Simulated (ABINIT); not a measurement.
# Excitons of CaF2 (Fluorite): kernels and approximations, part 2 of 3

Aim: the absorption spectrum of CaF2 (Fluorite) with electron-hole interaction, and what each part of the kernel does.

ABINIT 10.8.3; PBE and many-body steps on it, plane waves. Known limits of the many-body steps: not at the basis limit; bindings not settled in the k mesh.

So far. Step 4 (Self-energy, 6×6×6 mesh, 90 bands, screening to 149.7 …): The gap on the mesh goes from 7.33 eV to 10.26 eV, a correction of +2.93 eV. Step 5 (Excitons): The lowest state lies at 9.324 eV, 1.189 eV under the direct gap.

**6. Triplet (no exchange term)**

Level of this step: Bethe-Salpeter equation on PBE with a scissors shift, plane waves, norm-conserving pseudopotentials (ABINIT).

run.abi reads:

```
acell 3*1.0 Angstrom
rprim 
  0.000000000000 2.731000000000 2.731000000000
  2.731000000000 0.000000000000 2.731000000000
  2.731000000000 2.731000000000 -0.000000000000
ntypat 2
znucl 20 9
natom 3
typat 1 2 2
xred 
  0.000000000000 0.000000000000 0.000000000000
  0.250000000000 0.250000000000 0.250000000000
  0.750000000000 0.750000000000 0.750000000000
pp_dirpath "pseudos"
pseudos "Ca.upf, F.upf"
ecut 36
ngkpt 6 6 6
nshiftk 1
shiftk 0 0 0
kptopt 1
chksymbreak 0
istwfk *1
occopt 1
irdwfk 1
optdriver 99
bs_calctype 1
mbpt_sciss 2.928 eV
bs_loband 10
nband 15
bs_exchange_term 0
bs_coulomb_term 11
bs_coupling 0
bs_algorithm 1
bs_freq_mesh 0 15 0.1 eV
zcut 0.15 eV
ecuteps 4
ecutwfn 18
inclvkb 2
irdscr 1
indata_prefix "in"
outdata_prefix "out"
tmpdata_prefix "tmp"
```

Command:

```
> OMP_NUM_THREADS=1 mpirun -n 4 abinit run.abi > log
```

Numbers of over 12 decimals in the logs are rounded to 6 here.

Output:

```text
.Version 10.8.3 of ABINIT. v10.8.2 released Aug 2026.

 Symmetries : space group Fm -3 m (#225); Bravais cF (face-center cubic)
[... echo of the input left out ...]
== DATASET  1 ==================================================================
-   mpi_nproc: 4, omp_nthreads: 1 (-1 if OMP is not activated)

--- !DatasetInfo
iteration_state: {dtset: 1, }
dimensions: {natom: 3, nkpt: 16, mband: 15, nsppol: 1, nspinor: 1, nspden: 1, mpw: 1018, }
cutoff_energies: {ecut:  18.0, pawecutdg:  -1.0, }
electrons: {nelect:   2.40000000E+01, charge:   0.00000000E+00, occopt:   1.00000000E+00, tsmear:   1.00000000E-02, }

 Exciton: Calculation of dielectric properties by solving the Bethe-Salpeter equation
 in frequency domain and reciprocal space on a transitions basis set.
 Based on a program developed by L. Reining, V. Olevano, F. Sottile,
 S. Albrecht, and G. Onida. Incorporated in ABINIT by M. Giantomassi.

.Using double precision arithmetic ; gwpc =  8

[... cell and pseudopotentials left out ...]
--------------------------------------------------------------------------------

 ==== K-mesh for the wavefunctions ====
 Number of points in the irreducible wedge :    16
[... list of points left out ...]
 Together with 48 symmetry operations and time-reversal symmetry
 yields   216 points in the full Brillouin Zone.

 ==== Q-mesh for the screening function ====
 Number of points in the irreducible wedge :    16
[... list of points left out ...]
 Together with 48 symmetry operations and time-reversal symmetry
 yields   216 points in the full Brillouin Zone.

 vcoul_init : cutoff-mode = AUXILIARY_FUNCTION
 q-points for optical limit:   1
     1)      0.000010    0.000020    0.000030
 setmesh: FFT mesh size selected  =    24x   24x   24
[...]
average of density, n =  0.087168
 r_s =    1.3991
 omega_plasma =   28.4796 [eV]

. Writing resonant excitonic Hamiltonian on file out_BSR; file size=   0.03 [Gb].
 Direct diagonalization of the resonant excitonic Hamiltonian, Matrix size= 1944
. Using LAPACK sequential version.
 Excitonic eigenvalues in eV up to n=   32
   9.29637   9.29913   9.30011   9.70397   9.72643   9.76924   9.78601   9.79542
   9.80420   9.88410   9.88559   9.90324   9.94670   9.94959   9.98354  10.11761
  10.12183  10.13736  10.14407  10.20674  10.22204  10.24026  10.26263  10.27349
  10.27599  10.29629  10.30205  10.30521  10.31149  10.31859  10.31987  10.32015

 First excitonic eigenvalue=    9.30 [eV]
 Last  excitonic eigenvalue=   13.06 [eV]

 GW  direct gap      10.51  0.00 [eV]
 EXC direct gap       9.30  0.00 [eV]
 EXC binding energy   1.22  0.00 [eV]

 Excitonic eigenvalues up to the GW energy gap [eV]
  1 (  9.30  0.00)
  2 (  9.30  0.00)
  3 (  9.30  0.00)
[...]
55 ( 10.50  0.00)
 56 ( 10.51  0.00)

 Macroscopic dielectric function:
 omega [eV] <KS_RPA_nlf>  <GW_RPA_nlf>  <BSE>
   0.0000   1.3264   0.0000   1.2512   0.0000   1.2991   0.0000
   0.1000   1.3265   0.0001   1.2512   0.0000   1.2991   0.0001
   0.2000   1.3266   0.0002   1.2513   0.0001   1.2992   0.0002
[...]
0.8000   1.3287   0.0008   1.2522   0.0004   1.3008   0.0007
   0.9000   1.3292   0.0009   1.2525   0.0004   1.3013   0.0007

 Writing KS-RPA macroscopic dielectric function without local fields to file: out_RPA_NLF_MDF
 Writing GW-RPA macroscopic dielectric function without local fields to file: out_GW_NLF_MDF
 Writing EXC Macroscopic dielectric function to file: out_EXC_MDF

== END DATASET(S) ==============================================================
================================================================================

 -outvars: echo values of variables after computation  --------
           etotal      0.0000000000E+00
            nband          15
             nkpt          16
          spgroup         225
 [... the other variables as echoed above ...]

 Calculation completed.
```

Run time: 1.8 min. Hardware: 4 MPI ranks of Arm Neoverse V2, shared host; peak memory 0.46 GiB; 7.3 min of CPU time.

The lowest triplet lies at 9.296 eV; without spin-orbit coupling triplets are dark, so no spectrum is read.

**7. Beyond Tamm-Dancoff**

run.abi, as its differences from that of step 6:

```diff
@@ -28,6 +28,6 @@
 bs_loband 10
-nband 15
-bs_exchange_term 0
+nband 14
+bs_exchange_term 1
 bs_coulomb_term 11
-bs_coupling 0
+bs_coupling 1
 bs_algorithm 1
```

Output:

```text
.Version 10.8.3 of ABINIT. v10.8.2 released Aug 2026.

 Symmetries : space group Fm -3 m (#225); Bravais cF (face-center cubic)
[... echo of the input left out ...]
== DATASET  1 ==================================================================
-   mpi_nproc: 4, omp_nthreads: 1 (-1 if OMP is not activated)

--- !DatasetInfo
iteration_state: {dtset: 1, }
dimensions: {natom: 3, nkpt: 16, mband: 14, nsppol: 1, nspinor: 1, nspden: 1, mpw: 1018, }
cutoff_energies: {ecut:  18.0, pawecutdg:  -1.0, }
electrons: {nelect:   2.40000000E+01, charge:   0.00000000E+00, occopt:   1.00000000E+00, tsmear:   1.00000000E-02, }

 Exciton: Calculation of dielectric properties by solving the Bethe-Salpeter equation
 in frequency domain and reciprocal space on a transitions basis set.
 Based on a program developed by L. Reining, V. Olevano, F. Sottile,
 S. Albrecht, and G. Onida. Incorporated in ABINIT by M. Giantomassi.

.Using double precision arithmetic ; gwpc =  8

[... cell and pseudopotentials left out ...]
--------------------------------------------------------------------------------

 ==== K-mesh for the wavefunctions ====
 Number of points in the irreducible wedge :    16
[... list of points left out ...]
 Together with 48 symmetry operations and time-reversal symmetry
 yields   216 points in the full Brillouin Zone.

 ==== Q-mesh for the screening function ====
 Number of points in the irreducible wedge :    16
[... list of points left out ...]
 Together with 48 symmetry operations and time-reversal symmetry
 yields   216 points in the full Brillouin Zone.

 vcoul_init : cutoff-mode = AUXILIARY_FUNCTION
 q-points for optical limit:   1
     1)      0.000010    0.000020    0.000030
 setmesh: FFT mesh size selected  =    24x   24x   24
[...]
q = (  0.000000  0.000000  0.948440) [r.l.u.]
 q = (  0.000000  0.821374  0.821374) [r.l.u.]
 q = (  0.821374  0.000000  0.821374) [r.l.u.]
 q = (  0.821374  0.821374  0.000000) [r.l.u.]
 Number of electrons calculated from density =   23.9634; Expected =   24.0000
 average of density, n =  0.087168
 r_s =    1.3991
 omega_plasma =   28.4796 [eV]

. Writing resonant excitonic Hamiltonian on file out_BSR; file size=   0.01 [Gb].
. Writing coupling excitonic Hamiltonian on file out_BSC; file size=   0.01 [Gb].
. Direct diagonalization of the full excitonic Hamiltonian, Matrix size= 2592
. Using LAPACK sequential version to solve FHv = ev with H positive definite.
 First excitonic eigenvalue:    9.37 [eV].
 Last  excitonic eigenvalue:   12.79 [eV].

 GW  direct gap      10.51  0.00 [eV]
 EXC direct gap       9.37  0.00 [eV]
 EXC binding energy   1.14  0.00 [eV]

 Excitonic eigenvalues up to the GW energy gap [eV]
*** (  9.37  0.00)
*** (  9.37  0.00)
*** (  9.37  0.00)
[...]
*** ( 10.50  0.00)
*** ( 10.50  0.00)

 Macroscopic dielectric function:
 omega [eV] <KS_RPA_nlf>  <GW_RPA_nlf>  <BSE>
   0.0000   1.1783   0.0000   1.1359   0.0000   1.1567  -0.0000
   0.1000   1.1783   0.0001   1.1359   0.0000   1.1567   0.0000
   0.2000   1.1783   0.0001   1.1360   0.0001   1.1567   0.0001
[...]
0.8000   1.1796   0.0005   1.1365   0.0002   1.1576   0.0003
   0.9000   1.1799   0.0006   1.1366   0.0002   1.1578   0.0004

 Writing KS-RPA macroscopic dielectric function without local fields to file: out_RPA_NLF_MDF
 Writing GW-RPA macroscopic dielectric function without local fields to file: out_GW_NLF_MDF
 Writing EXC Macroscopic dielectric function to file: out_EXC_MDF

== END DATASET(S) ==============================================================
================================================================================

 -outvars: echo values of variables after computation  --------
           etotal      0.0000000000E+00
            nband          14
             nkpt          16
          spgroup         225
 [... the other variables as echoed above ...]

 Calculation completed.
```

It took 2.4 min on 4 MPI ranks; peak memory 0.59 GiB; 9.6 min of CPU time.

This step gave:

```
direct gap of the transition levels              : 10.51 eV
transitions in the window                        : 1296
lowest state                                     : 9.37 eV
binding of the lowest state below the direct gap : 1.143 eV
Coulomb term of one mesh cell                    : 0.9084 eV
```

The binding is 1.3 times the screened Coulomb term of one mesh cell (0.91 eV), so it is not shown settled.

The lowest state lies at 9.370 eV, 1.143 eV under the direct gap.

The ε₂ has structure finer than the step of the table below, so its rows give means over 0.5 eV, whole bins alone (the curve runs from 0 to 15 eV). Peaks (eV: height): BSE 9.40: 1.29, 10.00: 0.708, 11.30: 1.07, 11.80: 1.11; no electron-hole interaction 11.30: 0.976, 12.80: 2.02; Kohn-Sham, no shift 8.40: 1.02, 9.90: 2.06.

Mean over the three Cartesian directions of q; broadening 0.15 eV; transition window only. Limits: finite bands, cutoff and mesh; exciton not shown settled in the k mesh. ε₂ against photon energy; means over each step:

```
photon energy (eV)      BSE  no electron-hole interaction  Kohn-Sham, no shift
               0.5   2.1e-4                        1.4e-4               3.0e-4
               1.0   4.2e-4                        2.6e-4               6.3e-4
               1.5   6.6e-4                        4.2e-4               9.6e-4
               2.0   9.1e-4                        5.6e-4              0.00135
               2.5  0.00119                        7.4e-4              0.00178
               3.0  0.00151                        9.2e-4              0.00230
               3.5  0.00188                       0.00112              0.00294
               4.0  0.00234                       0.00136              0.00375
               4.5  0.00289                       0.00162              0.00482
               5.0  0.00361                       0.00194              0.00629
               5.5  0.00455                       0.00234              0.00844
               6.0  0.00584                       0.00283               0.0119
               6.5  0.00774                       0.00344               0.0182
               7.0   0.0107                       0.00424               0.0348
               7.5   0.0158                       0.00532                0.122
               8.0   0.0264                       0.00683                0.237
               8.5   0.0571                       0.00911                0.724
               9.0    0.297                        0.0128                0.546
               9.5    0.802                        0.0198                 1.10
              10.0    0.543                        0.0405                 1.53
              10.5    0.400                         0.133                0.582
              11.0    0.858                         0.316                0.133
              11.5    0.933                         0.689               0.0456
              12.0    0.783                         0.607               0.0250
              12.5    0.278                          1.22               0.0161
              13.0   0.0820                          1.42               0.0113
              13.5   0.0297                         0.487              0.00836
              14.0   0.0174                         0.107              0.00644
              14.5   0.0117                        0.0413              0.00512
```

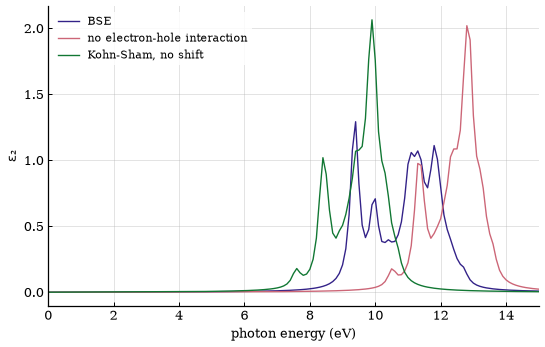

ε₂ against photon energy.

**8. RPA with local fields (no direct term)**

run.abi, as its differences from that of step 7:

```diff
@@ -28,8 +28,8 @@
 bs_loband 10
-nband 14
+nband 15
 bs_exchange_term 1
-bs_coulomb_term 11
-bs_coupling 1
-bs_algorithm 1
-bs_freq_mesh 0 15 0.1 eV
+bs_coulomb_term 0
+bs_coupling 0
+bs_algorithm 2
+bs_freq_mesh 0 17 0.1 eV
 zcut 0.15 eV
@@ -39,2 +39,4 @@
 irdscr 1
+bs_haydock_niter 300
+bs_haydock_tol -0.02 0
 indata_prefix "in"
```

Output:

```text
.Version 10.8.3 of ABINIT. v10.8.2 released Aug 2026.

 Symmetries : space group Fm -3 m (#225); Bravais cF (face-center cubic)
[... echo of the input left out ...]
== DATASET  1 ==================================================================
-   mpi_nproc: 4, omp_nthreads: 1 (-1 if OMP is not activated)

--- !DatasetInfo
iteration_state: {dtset: 1, }
dimensions: {natom: 3, nkpt: 16, mband: 15, nsppol: 1, nspinor: 1, nspden: 1, mpw: 1018, }
cutoff_energies: {ecut:  18.0, pawecutdg:  -1.0, }
[...]
0.1000   1.3265   0.0001   1.2512   0.0000   1.0853   0.0008
   0.2000   1.3266   0.0002   1.2513   0.0001   1.0853   0.0017
[...]
0.8000   1.3287   0.0008   1.2522   0.0004   1.0853   0.0068
   0.9000   1.3292   0.0009   1.2525   0.0004   1.0853   0.0077

== END DATASET(S) ==============================================================
================================================================================

 -outvars: echo values of variables after computation  --------
           etotal      0.0000000000E+00
            nband          15
             nkpt          16
          spgroup         225
 [... the other variables as echoed above ...]

 Calculation completed.
```

Wall time 4.6 s (4 MPI ranks); peak memory 0.38 GiB; 18 s of CPU time.

Numbers from this step:

```
direct gap of the transition levels : 10.51 eV
transitions in the window           : 1944
```

**9. Dielectric constant by perturbation theory**

ε∞ sets how strongly the crystal screens. Perturbation theory gives it with local fields and without a sum over empty bands.

This step: DFT, PBE, linear response to an electric field, plane waves, norm-conserving pseudopotentials.

run.abi reads:

```
acell 3*1.0 Angstrom
rprim 
  0.000000000000 2.731000000000 2.731000000000
  2.731000000000 0.000000000000 2.731000000000
  2.731000000000 2.731000000000 -0.000000000000
ntypat 2
znucl 20 9
natom 3
typat 1 2 2
xred 
  0.000000000000 0.000000000000 0.000000000000
  0.250000000000 0.250000000000 0.250000000000
  0.750000000000 0.750000000000 0.750000000000
pp_dirpath "pseudos"
pseudos "Ca.upf, F.upf"
ecut 36
ngkpt 8 8 8
nshiftk 1
shiftk 0.5 0.5 0.5
chksymbreak 0
ndtset 3
nband 12
occopt 1
istwfk *1
nstep 60
tolwfr1 1e-18
iscf2 -3
rfelfd2 2
kptopt2 2
getwfk2 1
tolwfr2 1e-18
rfelfd3 3
kptopt3 2
getwfk3 1
getddk3 2
tolvrs3 1e-08
rfdir 1 1 1
nqpt2 1
nqpt3 1
qpt 0 0 0
prtwf3 0
prtden 0
optforces1 0
optstress1 0
kptopt1 1
indata_prefix "in"
outdata_prefix "out"
tmpdata_prefix "tmp"
```

Output:

```text
.Version 10.8.3 of ABINIT. v10.8.2 released Aug 2026.

 DATASET    1 : space group Fm -3 m (#225); Bravais cF (face-center cubic)
[... echo of the input left out ...]
== DATASET  1 ==================================================================
-   mpi_nproc: 4, omp_nthreads: 1 (-1 if OMP is not activated)

--- !DatasetInfo
iteration_state: {dtset: 1, }
dimensions: {natom: 3, nkpt: 60, mband: 12, nsppol: 1, nspinor: 1, nspden: 1, mpw: 2848, }
cutoff_energies: {ecut:  36.0, pawecutdg:  -1.0, }
[...]
(from electric field response)
   if specified in the inputs, charge neutrality has been imposed
     j1       j2             matrix element
  dir pert dir pert     real part    imaginary part

[...]
2    3   3    5        -0.0000000000         0.0000000000
   3    3   3    5        -1.1847091023         0.0000000000

== END DATASET(S) ==============================================================
================================================================================

 -outvars: echo values of variables after computation  --------
          spgroup         225
 [... the other variables as echoed above ...]

 Calculation completed.
```

Wall time 4.7 min (4 MPI ranks); peak memory 0.74 GiB.

The field response gives a mean ε∞ of 2.27, which the model screening below takes as its input.

**10. Model screening**

This step: Bethe-Salpeter equation on PBE with a scissors shift, plane waves, norm-conserving pseudopotentials.

run.abi reads:

```
acell 3*1.0 Angstrom
rprim 
  0.000000000000 2.731000000000 2.731000000000
  2.731000000000 0.000000000000 2.731000000000
  2.731000000000 2.731000000000 -0.000000000000
ntypat 2
znucl 20 9
natom 3
typat 1 2 2
xred 
  0.000000000000 0.000000000000 0.000000000000
  0.250000000000 0.250000000000 0.250000000000
  0.750000000000 0.750000000000 0.750000000000
pp_dirpath "pseudos"
pseudos "Ca.upf, F.upf"
ecut 36
ngkpt 6 6 6
nshiftk 1
shiftk 0 0 0
kptopt 1
chksymbreak 0
istwfk *1
occopt 1
irdwfk 1
optdriver 99
bs_calctype 1
mbpt_sciss 2.928 eV
bs_loband 10
nband 15
bs_exchange_term 1
bs_coulomb_term 21
bs_coupling 0
bs_algorithm 2
bs_freq_mesh 0 17 0.1 eV
zcut 0.15 eV
ecuteps 4
ecutwfn 18
inclvkb 2
mdf_epsinf 2.27
irdden 1
bs_haydock_niter 300
bs_haydock_tol -0.02 0
indata_prefix "in"
outdata_prefix "out"
tmpdata_prefix "tmp"
```

Output:

```text
.Version 10.8.3 of ABINIT. v10.8.2 released Aug 2026.

 Symmetries : space group Fm -3 m (#225); Bravais cF (face-center cubic)
[... echo of the input left out ...]
== DATASET  1 ==================================================================
-   mpi_nproc: 4, omp_nthreads: 1 (-1 if OMP is not activated)

--- !DatasetInfo
iteration_state: {dtset: 1, }
dimensions: {natom: 3, nkpt: 16, mband: 15, nsppol: 1, nspinor: 1, nspden: 1, mpw: 1018, }
cutoff_energies: {ecut:  18.0, pawecutdg:  -1.0, }
[...]
0.1000   1.3265   0.0001   1.2512   0.0000   1.2951   0.0001
   0.2000   1.3266   0.0002   1.2513   0.0001   1.2952   0.0002
[...]
0.8000   1.3287   0.0008   1.2522   0.0004   1.2967   0.0006
   0.9000   1.3292   0.0009   1.2525   0.0004   1.2971   0.0007

== END DATASET(S) ==============================================================
================================================================================

 -outvars: echo values of variables after computation  --------
           etotal      0.0000000000E+00
            nband          15
             nkpt          16
          spgroup         225
 [... the other variables as echoed above ...]

 Calculation completed.
```

The job ended after 83 s (4 MPI ranks; peak memory 0.43 GiB).

This step gave:

| Quantity | Value |
| --- | --- |
| direct gap of the transition levels | 10.51 eV |
| transitions in the window | 1944 |
| Coulomb term of one mesh cell | 0.8719 eV |

[end of part 2 of 3]

[Paths, hosts, dates, memory and timing lines, banners, echoed tables and standing remarks are left out of the program output.]

[Logs are printed without paths, hosts, clocks, repeated set-up lines and the standing remarks that a program may print on its own settings, such as how far it seeks lower states.]

[Runs of the session that timed out or met a known fault of the program may be left out.]

[Hosts, paths, dates, database ids (printed as entryN), source tags and the programs' standing remarks are cut or masked in the printed files.]

[G0W0 gaps are taken among the corrected bands and points alone; a level outside them can change the order at an edge.]

[Where the unnamed code stands beside ABINIT at settings called matched, ABINIT's density can come from a denser mesh and the files from another edition; pairs whose starting gaps differed by over 0.03 eV were left out, so agreement reads better than it is.]
